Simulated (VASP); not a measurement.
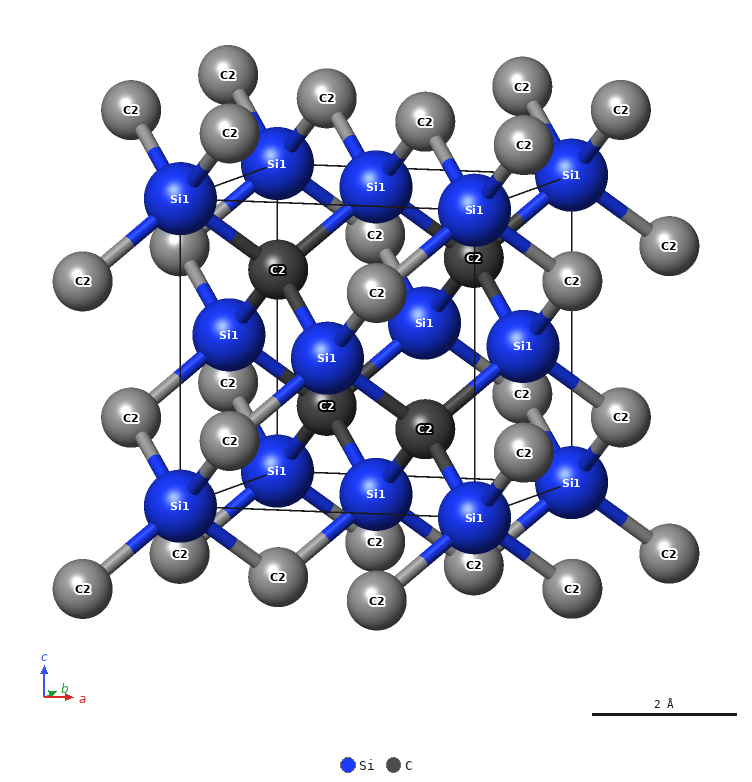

**Figure 1.** The structure as given in the input (ball-and-stick view of the cell 4 times as large as that of the calculation, set on its symmetry axes, seen slightly off an axis; neighbours outside the cell are drawn fainter; atoms are numbered from 1 in the order of the input). An atom can appear more than once, as a periodic image. Near neighbours in the periodic cell (some may lie outside the picture): Si has 4 C at 1.87 Å; C has 4 Si at 1.87 Å.

**SiC: geometry relaxation (part 1 of 2)**

- system: SiC (F-43m, 2 atoms in the cell)
- method: Kohn-Sham DFT of a periodic cell, LDA, VASP PAW LDA potentials, recommended, no spin polarisation (VASP 6.6.1)

The structure derives from an entry of the Crystallography Open Database.

INCAR:
```
ALGO = Normal
EDIFF = 1E-7
EDIFFG = -0.002
ENCUT = 350
IBRION = 2
ISIF = 3
ISMEAR = 0
LASPH = True
LCHARG = False
LREAL = False
LWAVE = False
NELM = 80
NSW = 80
PREC = Accurate
SIGMA = 0.02
```

KPOINTS:
```
k-points
0
Gamma
  6 6 6
```

POSCAR:
```
SiC                                     
1.0
    0.0000000000      2.1565055974      2.1565055974
    2.1565055974      0.0000000000      2.1565055974
    2.1565055974      2.1565055974      0.0000000000
  Si              C             
     1     1
Direct
     0.0000000000000000    0.0000000000000000    0.0000000000000000
     0.2500000000000000    0.2500000000000000    0.2500000000000000
```

Machine: 1 thread of Intel Xeon (Sapphire Rapids), 360 GiB of memory available, shared host.

Command:
```bash
cat potpaw_LDA.64/Si/POTCAR potpaw_LDA.64/C/POTCAR > POTCAR
mpirun -np 1 vasp_std > vasp.out
```

OSZICAR:
```
N       E                     dE             d eps       ncg     rms          rms(c)
DAV:   1    -0.484155777318E+01   -0.48416E+01   -0.33513E+03   288   0.596E+02
DAV:   2    -0.185412953892E+02   -0.13700E+02   -0.12453E+02   376   0.805E+01
DAV:   3    -0.187253066503E+02   -0.18401E+00   -0.18401E+00   328   0.113E+01
DAV:   4    -0.187257011911E+02   -0.39454E-03   -0.39454E-03   384   0.499E-01
DAV:   5    -0.187257012699E+02   -0.78873E-07   -0.78873E-07   312   0.741E-03    0.933E+00
DAV:   6    -0.167509469931E+02    0.19748E+01   -0.80783E+00   280   0.161E+01    0.417E+00
DAV:   7    -0.166606425713E+02    0.90304E-01   -0.39034E-01   384   0.432E+00    0.183E+00
DAV:   8    -0.166403538940E+02    0.20289E-01   -0.25383E-02   264   0.125E+00    0.176E-01
DAV:   9    -0.166401662349E+02    0.18766E-03   -0.90288E-04   392   0.239E-01    0.889E-02
DAV:  10    -0.166401710192E+02   -0.47843E-05   -0.73787E-05   304   0.622E-02    0.262E-02
DAV:  11    -0.166401712346E+02   -0.21540E-06   -0.20755E-06   368   0.107E-02    0.136E-02
DAV:  12    -0.166401710182E+02    0.21642E-06   -0.82040E-07   312   0.550E-03    0.489E-04
DAV:  13    -0.166401710233E+02   -0.51621E-08   -0.99322E-09   136   0.978E-04
   1 F= -.16640171E+02 E0= -.16640171E+02  d E =-.166402E+02
       N       E                     dE             d eps       ncg     rms          rms(c)
DAV:   1    -0.166402249794E+02   -0.53961E-04   -0.35368E-03   280   0.490E-01    0.676E-02
DAV:   2    -0.166401597228E+02    0.65257E-04   -0.15072E-04   272   0.807E-02    0.346E-02
DAV:   3    -0.166401451162E+02    0.14607E-04   -0.23513E-05   336   0.333E-02    0.843E-03
DAV:   4    -0.166401431089E+02    0.20074E-05   -0.33095E-06   280   0.109E-02    0.317E-03
DAV:   5    -0.166401430840E+02    0.24860E-07   -0.89531E-08   224   0.237E-03
   2 F= -.16640143E+02 E0= -.16640143E+02  d E =0.279393E-04
       N       E                     dE             d eps       ncg     rms          rms(c)
DAV:   1    -0.166402384704E+02   -0.95362E-04   -0.11272E-03   272   0.276E-01    0.381E-02
DAV:   2    -0.166402180752E+02    0.20395E-04   -0.48829E-05   272   0.458E-02    0.195E-02
DAV:   3    -0.166402129958E+02    0.50794E-05   -0.74994E-06   328   0.188E-02    0.480E-03
DAV:   4    -0.166402121165E+02    0.87933E-06   -0.10621E-06   272   0.616E-03    0.180E-03
DAV:   5    -0.166402120751E+02    0.41355E-07   -0.27979E-08   128   0.135E-03
   3 F= -.16640212E+02 E0= -.16640212E+02  d E =-.410518E-04
```

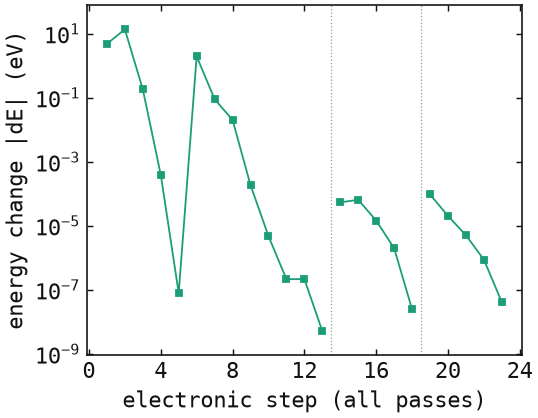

**Figure 2.** Convergence of the self-consistent field: energy change |dE| against the electronic step. Each stretch between dotted lines is the SCF of one geometry step of a relaxation. The 3 ionic steps take 5 to 13 electronic steps each. The density is held fixed in the first few steps, and dE rises again when its update begins.

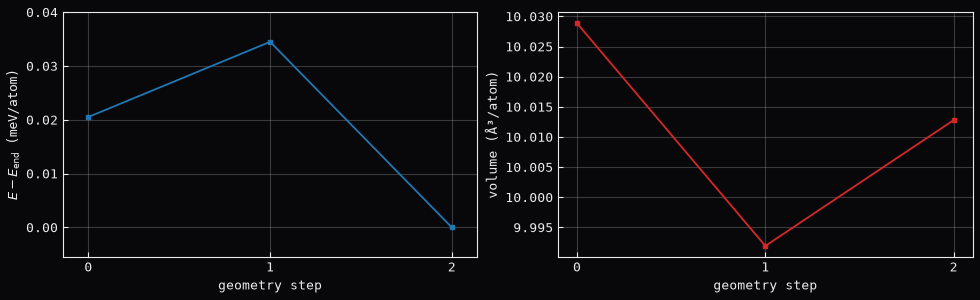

**Figure 3.** Progress of the relaxation, step by step (steps are counted from 0). No atom moves by more than 0.005 Å relative to the cell. The volume changes by −0.2 %, with a = b = c 4.313 → 4.311 Å (−0.1 %). The space group stays F-43m (No. 216). Over 2 geometry steps the energy falls by next to nothing (0.0 meV per atom). All forces vanish by symmetry, so only the cell relaxes.

Parts of OUTCAR:
```
EDIFF = 1E-7
   EDIFFG = -0.002
   ENCUT = 350
   IBRION = 2
   ISIF = 3
   ISMEAR = 0
   LASPH = True
   LREAL = False
   NELM = 80
   NSW = 80
   PREC = Accurate

 ion  position               nearest neighbor table
   1  0.000  0.000  0.000-   2 1.87   2 1.87   2 1.87   2 1.87
   2  0.250  0.250  0.250-   1 1.87   1 1.87   1 1.87   1 1.87

  LATTYP: Found a face centered cubic cell.
 ALAT       =     4.3130111948

  Lattice vectors:

 A1 = (   0.0000000000,   2.1565055974,   2.1565055974)
 A2 = (   2.1565055974,   0.0000000000,   2.1565055974)
 A3 = (   2.1565055974,   2.1565055974,   0.0000000000)

Analysis of symmetry for initial positions (statically):
=====================================================================
 Subroutine PRICEL returns:
 Original cell was already a primitive cell.

 Routine SETGRP: Setting up the symmetry group for a
 face centered cubic supercell.

 Subroutine GETGRP returns: Found 24 space group operations
 (whereof 24 operations were pure point group operations)
 out of a pool of 48 trial point group operations.

The static configuration has the point symmetry T_d .

Analysis of symmetry for dynamics (positions and initial velocities):
=====================================================================
 Subroutine PRICEL returns:
 Original cell was already a primitive cell.

 Routine SETGRP: Setting up the symmetry group for a
 face centered cubic supercell.

 Subroutine GETGRP returns: Found 24 space group operations
 (whereof 24 operations were pure point group operations)
 out of a pool of 48 trial point group operations.

The dynamic configuration has the point symmetry T_d .

 Subroutine INISYM returns: Found 24 space group operations
 (whereof 24 operations are pure point group operations),
 and found     1 'primitive' translations

----------------------------------------------------------------------------------------

                                     Primitive cell

  volume of cell :      20.0577

  direct lattice vectors                    reciprocal lattice vectors
     0.000000000  2.156505597  2.156505597    -0.231856574  0.231856574  0.231856574
     2.156505597  0.000000000  2.156505597     0.231856574 -0.231856574  0.231856574
     2.156505597  2.156505597  0.000000000     0.231856574  0.231856574 -0.231856574

  length of vectors
     3.049759463  3.049759463  3.049759463     0.401587367  0.401587367  0.401587367

  position of ions in fractional coordinates (direct lattice)
     0.000000000  0.000000000  0.000000000
     0.250000000  0.250000000  0.250000000

  ion indices of the primitive-cell ions
   primitive index   ion index
                 1           1
                 2           2

----------------------------------------------------------------------------------------

 KPOINTS: k-points

Automatic generation of k-mesh.
 Grid dimensions read from file:
 generate k-points for:    6    6    6

 Generating k-lattice:

  Cartesian coordinates                     Fractional coordinates (reciprocal lattice)
    -0.038642762  0.038642762  0.038642762     0.166666667  0.000000000  0.000000000
     0.038642762 -0.038642762  0.038642762     0.000000000  0.166666667  0.000000000
     0.038642762  0.038642762 -0.038642762     0.000000000  0.000000000  0.166666667

  Length of vectors
     0.066931228  0.066931228  0.066931228

  Shift w.r.t. Gamma in fractional coordinates (k-lattice)
     0.000000000  0.000000000  0.000000000

 Subroutine IBZKPT returns following result:
 ===========================================

 Found     16 irreducible k-points:

 Following reciprocal coordinates:
            Coordinates               Weight
  0.000000  0.000000  0.000000      1.000000
  0.166667  0.000000  0.000000      8.000000
  0.333333  0.000000  0.000000      8.000000
  0.500000  0.000000  0.000000      4.000000
  0.166667  0.166667  0.000000      6.000000
  0.333333  0.166667  0.000000     24.000000
  0.500000  0.166667  0.000000     24.000000
 -0.333333  0.166667  0.000000     24.000000
 -0.166667  0.166667  0.000000     12.000000
  0.333333  0.333333  0.000000      6.000000
  0.500000  0.333333  0.000000     24.000000
 -0.333333  0.333333  0.000000     12.000000
  0.500000  0.500000  0.000000      3.000000
  0.500000  0.333333  0.166667     24.000000
 -0.333333  0.333333  0.166667     24.000000
 -0.333333  0.500000  0.166667     12.000000
   k-points           NKPTS =     16   k-points in BZ     NKDIM =     16   number of bands    NBANDS=      8
   number of dos      NEDOS =    301   number of ions     NIONS =      2
   total plane-waves  NPLWV =   8000
   dimension x,y,z NGX =    20 NGY =   20 NGZ =   20
   dimension x,y,z NGXF=    40 NGYF=   40 NGZF=   40
   ions per type =               1   1
   NGX,Y,Z   is equivalent  to a cutoff of  10.90, 10.90, 10.90 a.u.
   NGXF,Y,Z  is equivalent  to a cutoff of  21.80, 21.80, 21.80 a.u.
 SYSTEM =  unknown system
   PREC   = accura    normal or accurate (medium, high low for compatibility)
   ISTART =      0    job   : 0-new  1-cont  2-samecut
   ICHARG =      2    charge: 1-file 2-atom 10-const
   ISPIN  =      1    spin polarized calculation?
   LNONCOLLINEAR =      F non collinear calculations
   LSORBIT =      F    spin-orbit coupling
   LASPH  =      T    aspherical Exc in radial PAW
   ENCUT  =  350.0 eV  25.72 Ry    5.07 a.u.   4.65  4.65  4.65*2*pi/ulx,y,z
   NELM   =     80;   NELMIN=  2; NELMDL= -5     # of ELM steps
   EDIFF  = 0.1E-06   stopping-criterion for ELM
   LREAL  =      F    real-space projection
   EDIFFG = -.2E-02   stopping-criterion for IOM
   NSW    =     80    number of steps for IOM
   IBRION =      2    ionic relax: 0-MD 1-quasi-New 2-CG
   NFREE  =      1    steps in history (QN), initial steepest desc. (CG)
   ISIF   =      3    stress and relaxation
   ISYM   =      2    0-nonsym 1-usesym 2-fastsym
   POTIM  = 0.5000    time-step for ionic-motion
   TEBEG  =    0.0;   TEEND  =   0.0 temperature during run
   PSTRESS=    0.0 pullay stress
   NELECT =       8.0000    total number of electrons
   NUPDOWN=      -1.0000    fix difference up-down
   EMIN   =  10.00;   EMAX   =-10.00  energy-range for DOS
   EFERMI =   0.00;   METHOD = LEGACY
   ISMEAR =     0;   SIGMA  =   0.02  broadening in eV -4-tet -1-fermi 0-gaus
   EFERMI_NEDOS =   21; number of points for ismear=-14 and -15
   IALGO  =     38    algorithm
   IMIX   =      4    mixing-type and parameters
     AMIX     =   0.40;   BMIX     =  1.00
     AMIX_MAG =   1.60;   BMIX_MAG =  1.00
  volume/ion in A,a.u.               =      10.03        67.68
  Fermi-wavevector in a.u.,A,eV,Ry     =   1.205066  2.277245 19.758170  1.452185
  Thomas-Fermi vector in A             =   2.340773
   LORBIT       =      0    0 simple, 1 ext, 2 COOP (PROOUT), +10 PAW based schemes
   GGA     = CA    functional components
   LHFCALC =     F    Hartree Fock is set to
   AEXX    =    0.0000 exact exchange contribution
   IVDW    =     0    specifies the selected vdW correction
   LEPSILON=     F    determine dielectric tensor
   LRPA    =     F    only Hartree local field effects (RPA)
 conjugate gradient relaxation of ions
 non-spin polarized calculation
 Gauss-broadening in eV      SIGMA  =   0.02
```

Run time: the LDA cell relaxation behind this (2 atoms in its input) took 3.2 s (wall time) on one MPI rank of Intel Xeon Platinum 8488C (Sapphire Rapids). The machine was shared with other jobs.
